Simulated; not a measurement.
# H on the Br site in KBr: how the atoms around it move

H on the Br site in KBr, a crystal with space group Fm3̄m: charge state −1, in a supercell of 54 atoms whose total spin moment was set to 1 μB. The atoms were relaxed with PBEsol.

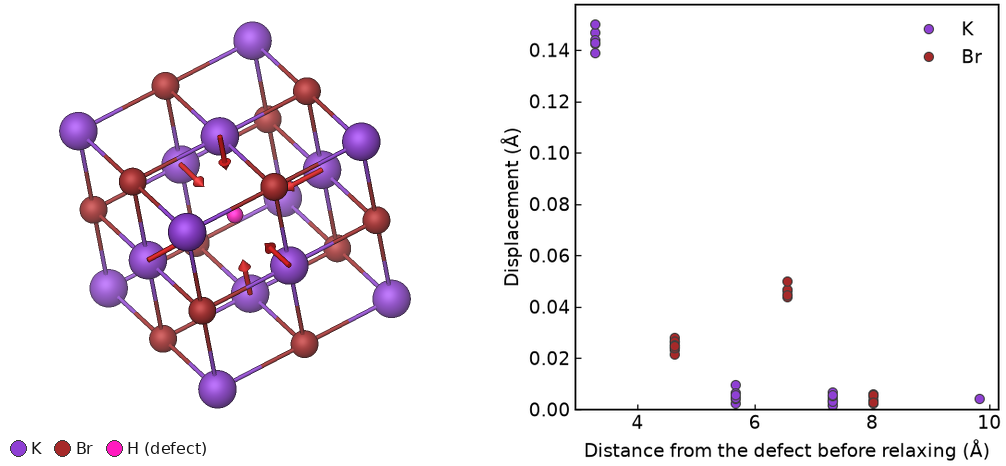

Left: the surroundings of the defect before relaxing, with arrows 10 times as long as the displacements. Right: how far each other atom moves.

The nearest neighbours of the H atom are six K. Their distance from it shrinks from 3.27 to 3.13 Å on average. The largest displacement of another atom is 0.15 Å; beyond 6.9 Å, half the shortest distance between a defect and its periodic image, no atom moves by more than 0.01 Å.

Cost of the run (relaxation of atoms, PBEsol, spin-polarised, K27HBr26, 54 atoms, charge -1, k-mesh 1×1×1, cutoff 420 eV): 2.6 min of wall time on 8 threads of Arm Neoverse N1, shared host.
